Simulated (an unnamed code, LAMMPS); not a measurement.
# Elastic response of amorphous Cd12Hg24S36 (72 atoms): runs compared

Aim: relax amorphous Cd12Hg24S36 (72 atoms), then change its volume and shape to read moduli from the stress.

Computed with the unnamed code: Kohn-Sham DFT, revPBE, PAW (set soft_2), plane waves.

## 1. The cell as built

The cell holds 72 atoms: 12 Cd, 24 Hg and 36 S. Cell: a = 12.348 Å, b = 12.348 Å, c = 12.348 Å, α = 90.0°, β = 90.0°, γ = 90.0°. 72 atoms (12 Cd, 24 Hg, 36 S) placed at random at 6.45 g/cm³, melted at 2500 K for 10 ps at fixed volume with the Stillinger-Weber II-VI potential (Zhou et al., Phys. Rev. B 88, 085309 (2013)). Quenched from 2500 K to 100 K at 300 K/ps and fixed volume, held 5 ps, then minimised at fixed cell.

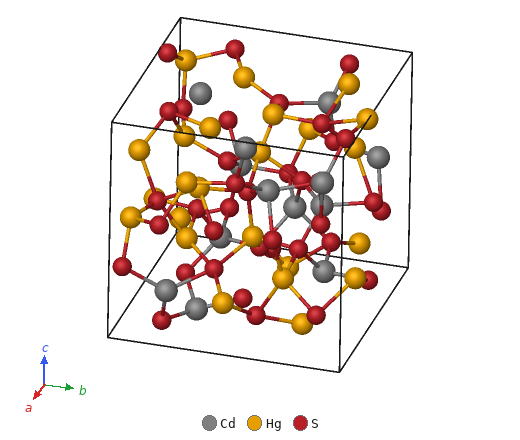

The cell as built. Bonds to atoms that aren't drawn are left out. Some periodic images of atoms are drawn too.

What the set-up can't give: The quench rate of 300 K/ps far exceeds what a furnace or splat quench reaches, so expect more defects and frozen-in strain than in a real sample. The starting topology of bonds comes from the classical model, and needn't be the one that DFT or experiment would give. Sampling is at Γ alone. No spin–orbit coupling is included, so levels derived from the heavy atoms are approximate.

## 2. The reference run

The reference is a single point at the end of the relaxation.

Every strained cell starts from the geometry of this run, and its atoms are relaxed with the cell held.

Its input, with most atom lines left out:

```yaml
crystal:
  lattice:
    - [13.91972, -0.44183, -0.16175]
    - [-0.44183, 14.39571, 0.39862]
    - [-0.16175, 0.39862, 13.14812]
  atoms:
    - { symbol: Cd, position: [0.24546, 0.71794, 0.76835] }
    - { symbol: Cd, position: [0.86323, 0.25799, 0.29938] }
    - { symbol: Cd, position: [0.25886, 0.57935, 0.36989] }
    - { symbol: Cd, position: [0.56492, 0.77695, 0.21282] }
    - { symbol: Cd, position: [0.13699, 0.3206, 0.46108] }
    - { symbol: Cd, position: [0.48535, 0.77152, 0.50609] }
    - { symbol: Cd, position: [0.03698, 0.58956, 0.87159] }
    [... atom lines 8 to 72 left out ...]
kpoints:
  mp_grid: { grid: [1, 1, 1] }
hamiltonian:
  xc: revpbe
scf:
  occupations: { method: fermi_dirac, width: 0.05 }
output:
  forces: true
  stress: true
  populations: true
  dos:
    method: { smearing: { sigma: 0.1 } }
    de: 0.1
    projected: { site_lists: { Cd: [Cd], Hg: [Hg], S: [S] } }
  eigenvalues: true
  write_density: true
  write_potential: true
  volumetric_format: npy
```

| Quantity | Value |
| --- | --- |
| free energy per atom | -6437.1918 eV/atom |
| r.m.s. force component | 0.00756 eV/Å |
| pressure | -0.001875 GPa |

Filled and empty levels are parted by 1.34 eV (at Γ alone); a semilocal functional tends to put such gaps too low. In a disordered cell it changes from sample to sample, and tail or defect levels can set it.

## 3. The runs

Each row is one run, on 8 threads of AMD EPYC 9R45, shared host. The free energy is the program's total, comparable only between runs with the same functional, potentials and atoms.

```
                                 run  atoms    outcome  ionic steps, all passes  free energy (eV)     time  host memory (GiB)
           Single point at the start     72  converged                        -       -463453.686    6.7 s                3.0
              Cell and atoms relaxed     72  converged                       73       -463477.810  6.4 min                4.0
Single point at the relaxed geometry     72  converged                        -       -463477.810     10 s                4.0
                         Volume -3 %     72  converged                        4       -463477.768     25 s                3.9
                         Volume +3 %     72  converged                        8       -463477.788     54 s                4.1
                         Volume -6 %     72  converged                        5       -463477.631     31 s                3.8
                         Volume +6 %     72  converged                       18       -463477.836  1.9 min                4.2
                        Volume -10 %     72  converged                       23       -463477.492  2.2 min                3.7
            Stretched by 1 % along x     72  converged                        3       -463477.799     19 s                4.0
           Compressed by 1 % along x     72  converged                        3       -463477.803     19 s                3.9
                Sheared by 2 % in xy     72  converged                        3       -463477.799     19 s                4.0
```

In some runs the program notes that the exchange-correlation potential is rough where the density is thin and the SCF threshold is loose for the stress.

## 4. Pressure against volume

Atoms are relaxed at each volume, in the scaled cell.

```
volume change (%)  volume (Å³/atom)  energy change (meV/atom)  pressure (GPa)  largest move on relaxing (Å)  bonds  gap (eV)
              -10            32.870                      4.41            0.79                          1.96     95                1.56
               -6            34.331                      2.49            0.41                          0.20     90                1.45
               -3            35.426                      0.58            0.20                          0.09     90                1.41
               +0            36.522                      0.00            0.00                             -     89                1.34
               +3            37.618                      0.30           -0.08                          0.39     89                1.42
               +6            38.713                     -0.37           -0.08                          1.02     88                1.38
```

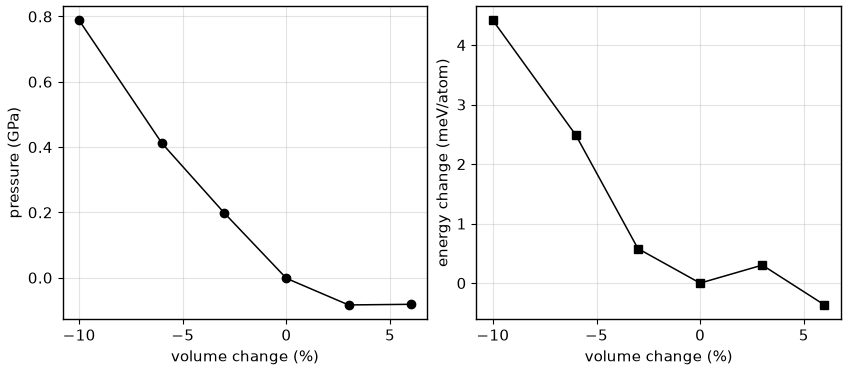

Pressure and energy against volume.

## 5. Uniaxial strain and shear

Stress (GPa, compression positive) less that of the relaxed cell, atoms relaxed:

```
                   strain      xx      yy      zz      xy  energy change (meV/atom)
 stretched by 1 % along x  -0.137  -0.043  -0.049  -0.008                      0.15
compressed by 1 % along x   0.120   0.033   0.044   0.005                      0.10
     sheared by 2 % in xy  -0.022  -0.016  -0.012  -0.092                      0.15
```

## 6. Outcome

The pressure doesn't fall steadily with volume, which points to a change of structure or electronic state along the way, so no single bulk modulus describes it. The count of bonds runs from 88 to 95 over the series, so at some points contacts cross the cutoffs. At -10 % and +6 % some atom moved by over 0.5 Å on relaxing, so those points may sit in another local minimum. At +6 % the energy lies below that of a less strained cell, so the structure found a lower minimum there. The gap goes from 1.56 eV at the smallest volume to 1.38 eV at the largest, not monotonically (lowest 1.34, highest 1.56 eV), on the run's k-points. In the Cartesian axes of the cell, finite differences give C11 = 12.9, C12 = 3.80, C13 = 4.64 and C66 = 4.59 GPa (the shear of 2 % is the engineering strain, εxy = 0.01).

Caveats: Strains are finite and relaxations stop at the force tolerance of the input, which can leave moduli too stiff; they are those of a static cell at zero temperature. Volumes are changed with the cell's shape held, so in an anisotropic solid the modulus lies over the one under free hydrostatic load. The program notes that the SCF threshold of the relaxations is loose for the stress. The cell edges changed by +13, +17 and +7 % with the Γ point alone; in so small a cell a change of shape can follow the discrete levels, so shape, energy gain and any gap at the end may be artefacts of the sampling.

The DFT runs together took 14 min of wall time.

[Logs are printed without paths, hosts, clocks, repeated set-up lines and the standing remarks that a program may print on its own settings, such as how far it seeks lower states.]

[Hosts, paths, dates, database ids (printed as entryN), source tags and the programs' standing remarks are cut or masked in the printed files.]
